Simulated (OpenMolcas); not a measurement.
## Multiconfigurational calculation, with input and output: Cr³⁺

System: Cr³⁺, among 6 point charges of −1.5 e at 1.7 Å, octahedron (Oh), whose field is part of the energies.
Method: state-averaged CASSCF, active space 3 electrons in the shell 3d, basis ANO-RCC-VDZP, DKH2 scalar Hamiltonian, spin-orbit coupling by RASSI with atomic mean-field integrals (OpenMolcas).

Output (extracts):
```
--- SEWARD ---
Basis set label: CR.ANO-RCC...5S4P2D1F.

      Electronic valence basis set:
      ------------------
      Associated Effective Charge  24.000000 au
      Associated Actual Charge     24.000000 au
      Nuclear Model: Point charge

      Shell  nPrim  nBasis  Cartesian Spherical Contaminant
         s      21       5        X
         p      15       4        X
         d      10       2                 X
         f       6       1                 X
                  Relativistic Douglas-Kroll-Hess integrals:
                    - DKH order of Hamiltonian: 2
                    - DKH order of Properties : 0
                  Atomic mean-field integrals
--- RASSCF ---
Wave function specifications:
      -----------------------------

      Number of closed shell electrons          18
      Number of electrons in active shells       3
      Max number of holes in RAS1 space          0
      Max nr of electrons in RAS3 space          0
      Number of inactive orbitals                9
      Number of active orbitals                  5
      Number of secondary orbitals              20
      Spin quantum number                      1.5
      State symmetry                             1
Orbital specifications:
      -----------------------

      Symmetry species                           1   2
                                                ag  au
      Frozen orbitals                            0   0
      Inactive orbitals                          3   6
      Active orbitals                            5   0
      RAS1 orbitals                              0   0
      RAS2 orbitals                              5   0
      RAS3 orbitals                              0   0
      Secondary orbitals                         7  13
      Deleted orbitals                           0   0
      Number of basis functions                 15  19
      Number of CSFs                            10
      Number of root(s) required                10
      Iter CI   SX   CI       RASSCF       Energy    max ROT     max BLB   max BLB  Level Ln srch  Step   QN
          iter iter root      energy       change     param      element    value   shift minimum  type update
 Nr of preliminary CI iterations:   1
      Total energies have been shifted. Add                -1000.00 au
        1   1    6    0   -55.92712761    0.00E+00  -2.11E-01*   4  10 2 -3.83E-01*  0.27   0.00    SX    NO
        2   1    6    0   -56.13814638   -2.11E-01*  3.09E-02    5  11 2  1.77E-01*  0.53   0.00    SX    NO
        3   1    6    0   -56.15128766   -1.31E-02* -1.52E-02    3  12 2  1.85E-02*  0.46   0.00    SX    NO
        4   1    5    0   -56.15210196   -8.14E-04*  1.95E-03    6  12 2  1.20E-02*  0.48   0.00    SX    NO
        5   1    5    0   -56.15216292   -6.10E-05* -8.98E-04    2  11 2  1.29E-03*  0.48   0.85    QN   YES
        6   1    4    0   -56.15216754   -4.62E-06* -2.11E-04    3  10 1  1.83E-04*  0.48   1.14    QN   YES
        7   1    4    0   -56.15216769   -1.50E-07* -1.23E-05    3  10 1  4.50E-05   0.48   1.07    QN   YES
        8   1    3    0   -56.15216769   -1.85E-09  -2.11E-06    6   9 2 -6.12E-06   0.48   1.10    QN   YES
      Convergence after  8 iterations
        9   1    3    0   -56.15216769   -4.71E-11  -2.11E-06    4  10 2 -6.92E-07   0.48   1.10    QN   YES
      Natural orbitals and occupation numbers for root  1
      sym 1:   1.000000  -0.000000   1.000000  -0.000000   1.000000
      Natural orbitals and occupation numbers for root  2
      sym 1:   0.998646   1.000000   0.998646   0.001354   0.001354
      Natural orbitals and occupation numbers for root  3
      sym 1:   0.998053   0.001947   0.001947   1.000000   0.998053
::    RASSCF root number  1 Total energy:  -1056.21774241
::    RASSCF root number  2 Total energy:  -1056.18297727
::    RASSCF root number  3 Total energy:  -1056.18297727
::    RASSCF root number  4 Total energy:  -1056.18297727
::    RASSCF root number  5 Total energy:  -1056.15730669
::    RASSCF root number  6 Total energy:  -1056.15730669
::    RASSCF root number  7 Total energy:  -1056.15730669
::    RASSCF root number  8 Total energy:  -1056.09436087
::    RASSCF root number  9 Total energy:  -1056.09436087
::    RASSCF root number 10 Total energy:  -1056.09436087
--- RASSCF ---
Wave function specifications:
      -----------------------------

      Number of closed shell electrons          18
      Number of electrons in active shells       3
      Max number of holes in RAS1 space          0
      Max nr of electrons in RAS3 space          0
      Number of inactive orbitals                9
      Number of active orbitals                  5
      Number of secondary orbitals              20
      Spin quantum number                      0.5
      State symmetry                             1
Orbital specifications:
      -----------------------

      Symmetry species                           1   2
                                                ag  au
      Frozen orbitals                            0   0
      Inactive orbitals                          3   6
      Active orbitals                            5   0
      RAS1 orbitals                              0   0
      RAS2 orbitals                              5   0
      RAS3 orbitals                              0   0
      Secondary orbitals                         7  13
      Deleted orbitals                           0   0
      Number of basis functions                 15  19
      Number of CSFs                            40
      Number of root(s) required                40
      Iter CI   SX   CI       RASSCF       Energy    max ROT     max BLB   max BLB  Level Ln srch  Step   QN
          iter iter root      energy       change     param      element    value   shift minimum  type update
 Nr of preliminary CI iterations:   1
      Total energies have been shifted. Add                -1000.00 au
        1   1    3    0   -56.03819651    0.00E+00   1.43E-02    4  11 1 -1.21E-02*  0.46   0.00    SX    NO
        2   1    5    0   -56.03926777   -1.07E-03*  1.33E-03    6  12 2 -1.33E-02*  0.45   0.00    SX    NO
        3   1    5    0   -56.03935462   -8.69E-05* -1.21E-03    1  10 2 -1.17E-03*  0.45   0.00    SX    NO
        4   1    5    0   -56.03936200   -7.37E-06* -1.05E-04    6  12 2 -1.06E-03*  0.45   0.00    SX    NO
        5   1    4    0   -56.03936263   -6.34E-07*  1.14E-04    1  10 2 -9.74E-05   0.45   1.05    QN   YES
        6   1    3    0   -56.03936269   -6.02E-08*  7.32E-06    6  12 2  6.69E-06   0.45   1.06    QN   YES
        7   1    3    0   -56.03936269   -2.12E-10  -3.44E-07    6   9 2  9.91E-07   0.45   1.03    QN   YES
      Convergence after  7 iterations
        8   1    3    0   -56.03936269   -2.05E-12  -3.44E-07    6   9 2  1.88E-07   0.45   1.03    QN   YES
      Natural orbitals and occupation numbers for root  1
      sym 1:   1.009550   0.945207   0.031238   0.070393   0.943613
      Natural orbitals and occupation numbers for root  2
      sym 1:   0.922696   0.987039   0.070393   0.031238   0.988633
      Natural orbitals and occupation numbers for root  3
      sym 1:   0.917975   0.983024   0.083192   0.049465   0.966343
::    RASSCF root number  1 Total energy:  -1056.12869554
::    RASSCF root number  2 Total energy:  -1056.12869554
::    RASSCF root number  3 Total energy:  -1056.12428720
::    RASSCF root number  4 Total energy:  -1056.12428720
::    RASSCF root number  5 Total energy:  -1056.12428720
::    RASSCF root number  6 Total energy:  -1056.10588759
::    RASSCF root number  7 Total energy:  -1056.10128157
::    RASSCF root number  8 Total energy:  -1056.10128157
::    RASSCF root number  9 Total energy:  -1056.10128157
::    RASSCF root number 10 Total energy:  -1056.08838125
::    RASSCF root number 11 Total energy:  -1056.08838125
::    RASSCF root number 12 Total energy:  -1056.08838125
::    RASSCF root number 13 Total energy:  -1056.08547379
::    RASSCF root number 14 Total energy:  -1056.08547379
::    RASSCF root number 15 Total energy:  -1056.08547379
::    RASSCF root number 16 Total energy:  -1056.07631368
::    RASSCF root number 17 Total energy:  -1056.07631368
::    RASSCF root number 18 Total energy:  -1056.06120496
::    RASSCF root number 19 Total energy:  -1056.06120496
::    RASSCF root number 20 Total energy:  -1056.06120496
::    RASSCF root number 21 Total energy:  -1056.04899355
::    RASSCF root number 22 Total energy:  -1056.04899355
::    RASSCF root number 23 Total energy:  -1056.04899355
::    RASSCF root number 24 Total energy:  -1056.04250026
::    RASSCF root number 25 Total energy:  -1056.04250026
::    RASSCF root number 26 Total energy:  -1056.04250026
::    RASSCF root number 27 Total energy:  -1056.01748306
::    RASSCF root number 28 Total energy:  -1056.01748306
::    RASSCF root number 29 Total energy:  -1056.00284552
::    RASSCF root number 30 Total energy:  -1055.99923983
--- RASSI ---
SPIN-FREE ENERGIES:
  (Shifted by EMIN (a.u.) =      -1056.2177424077)

 SF State       Relative EMIN(au)   Rel lowest level(eV)    D:o, cm**(-1)      L_eff

     1             0.0000000000        0.0000000000              0.0000         3.0
     2             0.0347651372        0.9460075772           7630.0657         3.0
     3             0.0347651372        0.9460075772           7630.0657         3.0
     4             0.0347651372        0.9460075772           7630.0657         3.0
     5             0.0604357210        1.6445397474          13264.1076         2.9
     6             0.0604357210        1.6445397474          13264.1076         2.9
     7             0.0604357210        1.6445397474          13264.1076         2.9
    11             0.0890468678        2.4230887133          19543.5285         4.0
    12             0.0890468678        2.4230887133          19543.5285         4.0
    13             0.0934552039        2.5430456509          20511.0464         4.1
    14             0.0934552039        2.5430456509          20511.0464         4.1
    15             0.0934552039        2.5430456509          20511.0464         4.1
    16             0.1118548209        3.0437247347          24549.2956         4.0
    17             0.1164608330        3.1690607091          25560.1984         3.6
    18             0.1164608330        3.1690607091          25560.1984         3.6
    19             0.1164608330        3.1690607091          25560.1984         3.6
     8             0.1233815401        3.3573827435          27079.1180         1.2
     9             0.1233815401        3.3573827435          27079.1180         1.2
    10             0.1233815401        3.3573827435          27079.1180         1.2
    20             0.1293611621        3.5200965477          28391.4934         4.5
    21             0.1293611621        3.5200965477          28391.4934         4.5
    22             0.1293611621        3.5200965477          28391.4934         4.5
    23             0.1322686181        3.5992124562          29029.6062         3.9
    24             0.1322686181        3.5992124562          29029.6062         3.9
    25             0.1322686181        3.5992124562          29029.6062         3.9
    26             0.1414287277        3.8484717358          31040.0179         3.8
    27             0.1414287277        3.8484717358          31040.0179         3.8
    28             0.1565374524        4.2596010798          34355.9997         3.4
    29             0.1565374524        4.2596010798          34355.9997         3.4
    30             0.1565374524        4.2596010798          34355.9997         3.4
    31             0.1687488605        4.5918904220          37036.0940         4.7
    32             0.1687488605        4.5918904220          37036.0940         4.7
    33             0.1687488605        4.5918904220          37036.0940         4.7
    34             0.1752421513        4.7685818667          38461.2066         3.2
    35             0.1752421513        4.7685818667          38461.2066         3.2
    36             0.1752421513        4.7685818667          38461.2066         3.2
    37             0.2002593520        5.4493345764          43951.8475         3.6
    38             0.2002593520        5.4493345764          43951.8475         3.6
    39             0.2148968849        5.8476421374          47164.4146         3.0
    40             0.2185025744        5.9457579480          47955.7720         3.0
Eigenvalues of complex Hamiltonian:
   -----------------------------------
  (Shifted by EMIN (a.u.) =      -1056.2177424077)

 SO State       Relative EMIN(au)   Rel lowest level(eV)    D:o, cm**(-1)     J-value

     1            -0.0001217669        0.0000000000              0.0000         2.7
     2            -0.0001217669        0.0000000000              0.0000         2.7
     3            -0.0001217669        0.0000000000              0.0000         2.7
     4            -0.0001217669        0.0000000000              0.0000         2.7
     5             0.0341874874        0.9336023712           7530.0109         2.5
     6             0.0341874874        0.9336023712           7530.0109         2.5
     7             0.0345152612        0.9425215505           7601.9490         2.6
     8             0.0345152612        0.9425215505           7601.9490         2.6
     9             0.0345152612        0.9425215505           7601.9490         2.8
    10             0.0345152612        0.9425215505           7601.9490         2.8
    11             0.0349076899        0.9532000802           7688.0771         3.0
    12             0.0349076899        0.9532000802           7688.0771         3.0
    13             0.0349076899        0.9532000802           7688.0771         2.6
    14             0.0349076899        0.9532000802           7688.0771         2.6
    15             0.0350409623        0.9568266068           7717.3270         2.9
    16             0.0350409623        0.9568266068           7717.3270         2.9
    17             0.0594893263        1.6221004830          13083.1227         2.3
    18             0.0594893263        1.6221004830          13083.1227         2.3
    19             0.0595912352        1.6248735645          13105.4891         2.4
    20             0.0595912352        1.6248735645          13105.4891         2.4
    21             0.0595912352        1.6248735645          13105.4891         2.4
    22             0.0595912352        1.6248735645          13105.4891         2.4
    23             0.0610386778        1.6642604845          13423.1661         3.0
    24             0.0610386778        1.6642604845          13423.1661         3.5
    25             0.0610386778        1.6642604845          13423.1661         3.1
    26             0.0610386778        1.6642604845          13423.1661         2.6
    27             0.0619001541        1.6877024473          13612.2382         3.4
    28             0.0619001541        1.6877024473          13612.2382         3.4
    29             0.0889401792        2.4234990158          19546.8378         2.8
    30             0.0889401792        2.4234990158          19546.8378         2.8
    31             0.0889401792        2.4234990158          19546.8378         3.4
    32             0.0889401792        2.4234990158          19546.8378         3.4
    33             0.0932411525        2.5405344626          20490.7923         3.1
    34             0.0932411525        2.5405344626          20490.7923         3.1
    35             0.0932411525        2.5405344626          20490.7923         3.7
    36             0.0932411525        2.5405344626          20490.7923         3.7
    37             0.0938558428        2.5572610358          20625.7012         3.1
    38             0.0938558428        2.5572610358          20625.7012         3.1
    39             0.1119872694        3.0506422880          24605.0894         3.3
    40             0.1119872694        3.0506422880          24605.0894         3.3
    41             0.1164034763        3.1708134000          25574.3348         2.7
Weights of the five most important spin-orbit-free states for each spin-orbit state.

 SO State  Total energy (au)           Spin-free states, spin, and weights
 -------------------------------------------------------------------------------------------------------
    1        -0.000122       1 1.5  0.9972    2 1.5  0.0011    4 1.5  0.0008    3 1.5  0.0006   17 0.5  0.0001
    2        -0.000122       1 1.5  0.9972    3 1.5  0.0012    4 1.5  0.0008    2 1.5  0.0006   19 0.5  0.0001
    3        -0.000122       1 1.5  0.9972    4 1.5  0.0010    3 1.5  0.0008    2 1.5  0.0007   19 0.5  0.0001
    4        -0.000122       1 1.5  0.9972    2 1.5  0.0010    3 1.5  0.0008    4 1.5  0.0008   18 0.5  0.0001
    5         0.034187       3 1.5  0.3330    4 1.5  0.3330    2 1.5  0.3330    6 1.5  0.0003    7 1.5  0.0003
    6         0.034187       4 1.5  0.3330    3 1.5  0.3330    2 1.5  0.3330    7 1.5  0.0003    5 1.5  0.0003
    7         0.034515       4 1.5  0.4847    3 1.5  0.3732    2 1.5  0.1359    1 1.5  0.0025    7 1.5  0.0012
    8         0.034515       4 1.5  0.5158    2 1.5  0.3174    3 1.5  0.1606    1 1.5  0.0025    7 1.5  0.0013
    9         0.034515       3 1.5  0.5018    2 1.5  0.3451    4 1.5  0.1469    1 1.5  0.0025    6 1.5  0.0013
   10         0.034515       2 1.5  0.5266    3 1.5  0.2895    4 1.5  0.1777    1 1.5  0.0025    5 1.5  0.0013
   11         0.034908       4 1.5  0.5224    3 1.5  0.2993    2 1.5  0.1730    5 1.5  0.0019    6 1.5  0.0016
   12         0.034908       4 1.5  0.5120    2 1.5  0.3239    3 1.5  0.1588    6 1.5  0.0020    5 1.5  0.0015
```

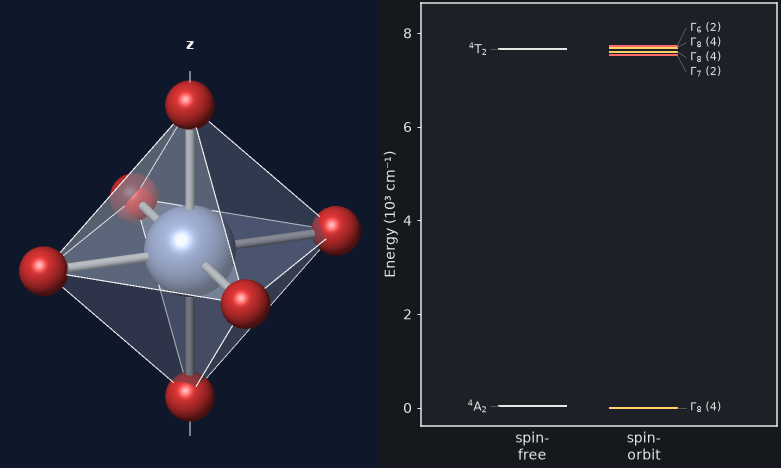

Figure 1. Cr³⁺ (3d³) among 6 point charges of −1.5 e at 1.7 Å, arranged as: octahedron (Oh), with its levels. Labels give the representation in O, Td, D4 or D3 as the site allows (double group for half-integer spin) where it could be assigned and, in brackets, the degeneracy; spin-free states, where drawn, share the zero of the spin-orbit levels. The ground level is Γ₈, 4-fold degenerate, 100 % from states of spin multiplicity 4. The next level lies at 7,530 cm⁻¹ (Γ₇). The lowest spin-free state is ⁴A₂, from the free-ion F term; of the same spin there follows at 7,630 cm⁻¹ (⁴T₂) above it.

Input:
```
&GATEWAY
Coord
1

Cr 0.0 0.0 0.0
Basis=ANO-RCC-VDZP
Group=XYZ
NoMove
AngMom=0.0 0.0 0.0
AMFI
XField
3 Angstrom 0
1.700000 0.000000 0.000000 -1.500000
0.000000 1.700000 0.000000 -1.500000
0.000000 0.000000 1.700000 -1.500000
&SEWARD
&RASSCF
FileOrb=start.orb
Symmetry=1
Spin=4
nActEl=3 0 0
Inactive=3 6
Ras2=5 0
CIRoot=10 10 1
SDav=10
CIMx=300
Iter=120 100
PrWF=0.3
OrbListing=Nothing
MaxOrb=0
>>> COPY $Project.JobIph JOB001
&RASSCF
FileOrb=start.orb
Symmetry=1
Spin=2
nActEl=3 0 0
Inactive=3 6
Ras2=5 0
CIRoot=40 40 1
SDav=40
CIMx=300
Iter=120 100
PrWF=0.3
OrbListing=Nothing
MaxOrb=0
>>> COPY $Project.JobIph JOB002
&RASSI
NrOfJobIphs=2 10 40
1 2 3 4 5 6 7 8 9 10
1 2 3 4 5 6 7 8 9 10 11 12 13 14 15 16 17 18 19 20 21 22 23 24 25 26 27
28 29 30 31 32 33 34 35 36 37 38 39 40
IphNames
JOB001
JOB002
EJob
SpinOrbit
DIPRint=1.0
SOCoupling=1000.0
Subsets=2
Property=9
'ANGMOM' 1 'ANGMOM' 2 'ANGMOM' 3 'MLTPL  1' 1 'MLTPL  1' 2 'MLTPL  1' 3
'AMFI' 1 'AMFI' 2 'AMFI' 3
SOProperty=3
'ANGMOM' 1 'ANGMOM' 2 'ANGMOM' 3
```

The file start.orb holds starting orbitals from an earlier step. A driver script formed the levels outside the program, from RASSI's spin-orbit matrix and the active-space energies, averaged over the components of each term or state.

Run as:
```bash
OMP_NUM_THREADS=1 MOLCAS_MEM=1689 MOLCAS_PROJECT=a pymolcas a.inp > a.log  # once for each step of the input, in one work folder
```

Results in brief:

```tsv
quantity	value
outcome	converged
energy of the lowest spin-free term	−1056.21774 hartree
energy of the lowest spin-orbit level	−1056.21786 hartree
largest spread among components of a term	0.0 cm⁻¹
hardware	1 thread of Arm Neoverse V2, 24 GiB of memory available, shared host
wall time	8.6 s
```

Remarks:

Without dynamic correlation the splittings between terms come out too large, often by 20 to 50 %. Limits: point charges lack covalency, field too small at true ligand charges.
